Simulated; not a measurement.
# Hf on the Zn site in ZnS: how the atoms around it move

Hf on the Zn site in ZnS, a crystal with space group F4̄3m: neutral, in a supercell of 54 atoms whose total spin moment was set to 2 μB. The atoms were relaxed with r²SCAN.

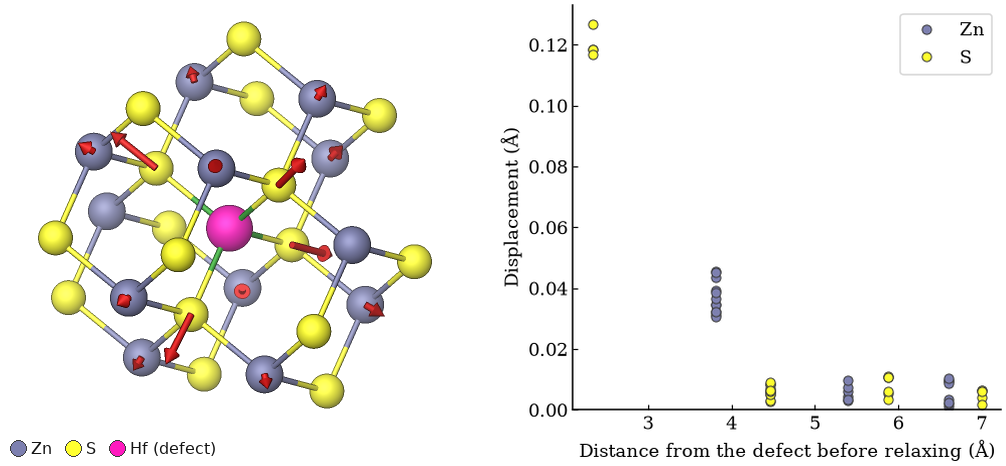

Left: the surroundings of the defect before relaxing, with arrows 12 times as long as the displacements. Right: how far each other atom moves.

The nearest neighbours of the Hf atom are four S. Their distance from it grows from 2.33 to 2.45 Å on average. The largest displacement of another atom is 0.13 Å; beyond 5.7 Å, half the shortest distance between a defect and its periodic image, no atom moves by more than 0.02 Å.

Run time: 3.5 min on 4 threads of Intel Xeon 6975P-C (Granite Rapids), shared host (relaxation of atoms, r2SCAN, spin-polarised, HfZn26S27, 54 atoms, k-mesh 1×1×1, cutoff 500 eV).
